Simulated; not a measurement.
# H2F (doublet): inputs that go wrong at distance H1–H2 along a hydrogen transfer = 1.236 Å

2 inputs are run for H2F (doublet) as typed; the log has to tell whether the result can be used and what must change.

Program: an electronic-structure code, Gaussian basis. Level of theory: the settings change from run to run. These are calculated values, not measurements.

4 further runs of the same task are left out: 4 that didn't finish.

## Step 1: The system

The geometry derives from fragments relaxed apart (PBE0/def2-TZVP) and kept rigid, so it is no stationary point. A hydrogen atom is moved between rigid fragments.

3 atoms, charge 0, spin multiplicity 2.

Atoms are counted from 1 here; the program's logs count them from 0.

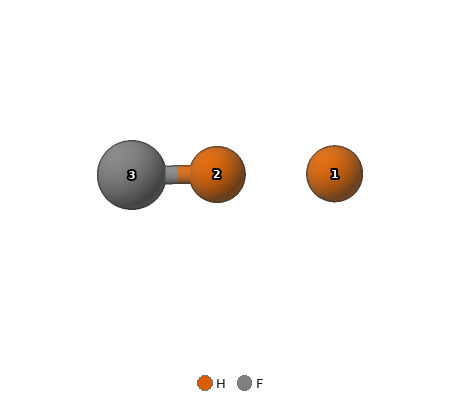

The structure; hydrogen orange, fluorine grey; atoms are numbered from 1 in the order of the file.

## Step 2: Input 1

The input, in.yaml:

```yaml
crystal:
  periodic: [false, false, false]
  atoms:
    - {symbol: H, position_ang: [0.000000, 0.000000, -1.124000]}
    - {symbol: H, position_ang: [0.000000, 0.000000, 0.112000]}
    - {symbol: F, position_ang: [0.000000, 0.000000, 1.012000]}
basis:
  gaussian: {orbitals: 6-31G}
magnetization: {spin_polarized: false, initial_magnetization: 1}
hamiltonian: {xc: {name: PBE}}
correlation: {method: fic_mrcisd_q, electrons: valence}
output: {forces: true}
```

The run is started by

```sh
dft run in.yaml --threads 1 --pin off --events-out ev --progress --plain --max-ram 2393MiB
```

What it wrote:

```text
Error: this correlation method needs an active space: name one as the reference
```

Run time: 0.03 s. Hardware: 1 thread of Arm Neoverse V1, shared host.

What is wrong: The run was refused. This method needs an active space and has none. Cure: add an active_space block.

## Step 3: Input 2

The input, in.yaml:

```yaml
crystal:
  periodic: [false, false, false]
  atoms:
    - {symbol: H, position_ang: [0.000000, 0.000000, -1.124000]}
    - {symbol: H, position_ang: [0.000000, 0.000000, 0.112000]}
    - {symbol: F, position_ang: [0.000000, 0.000000, 1.012000]}
basis:
  gaussian: {orbitals: def2-SVPD}
magnetization: {spin_polarized: false, initial_magnetization: 1}
correlation: {method: mp2, frozen_orbitals: {H: 9}}
scf: {lower_state_search: full}
```

The command is unchanged.

What it wrote:

```text
Functional definition: HF
  name "HF"
  cite "Fock, Z. Phys. 61, 126 (1930) doi:10.1007/BF01340294"
  parent pbe
  exchange = exact_x
  correlation = 0
Error: "frozen_orbitals" has no count for F
```

It took 0.03 s on 1 thread of Arm Neoverse V1, shared host.

What is wrong: The run was refused. The frozen-orbital counts are incomplete or too large. Cure: leave frozen_orbitals out, or give each element a count that its core has.

## Step 4: Summary

```csv
input,level,ended,cause,time
1,'fic_mrcisd_q'/6-31G,refused,this method needs an active space and has none,0.03 s
2,MP2 on ROHF/def2-SVPD,refused,the frozen-orbital counts are incomplete or too large,0.03 s
```

2 refused.
